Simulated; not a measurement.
# Zone-centre vibrations of CuCl

Nantokite (CuCl), cubic, space group F4̄3m (No. 216), with a = 5.423 Å. Zone-centre modes computed with PBE by linear response (a plane-wave cutoff of 420 eV and 12 × 12 × 12 k-points), at the computed lattice constants. Each line is drawn with a width of 6 cm⁻¹, chosen for the plot; the lines are those of transverse modes, and the longitudinal ones of polar modes lie higher.

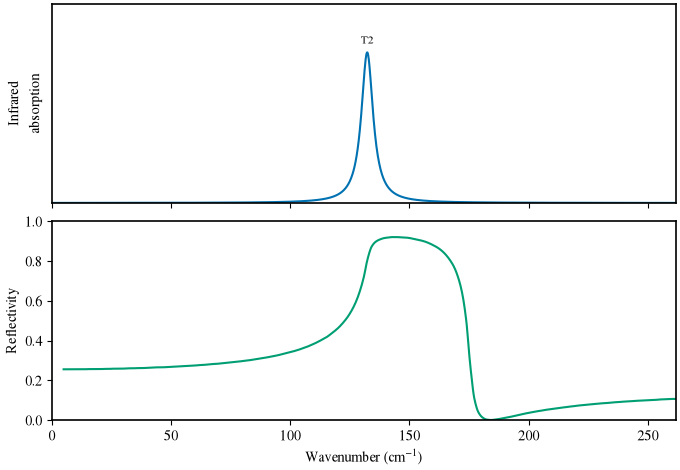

With two atoms in the primitive cell there are 3 optical modes. The two transverse ones lie at 132.3 cm⁻¹; the longitudinal one is lifted by its electric field. The vibrations raise the dielectric constant from 5.27 (electrons alone) to 9.26. By the Lyddane–Sachs–Teller relation the longitudinal partner of the single infrared mode then lies at 175 cm⁻¹. More than 80 % of the light is reflected from about 130 to 165 cm⁻¹: the reststrahlen band. The reflectivity treats each mode as an oscillator whose damping is assumed to be 2 % of its frequency.

Run time: 33 s on 4 threads of Arm Neoverse V2, shared host (DFPT phonons, PBE, CuCl, 2 atoms, k-mesh 12×12×12, cutoff 420 eV).
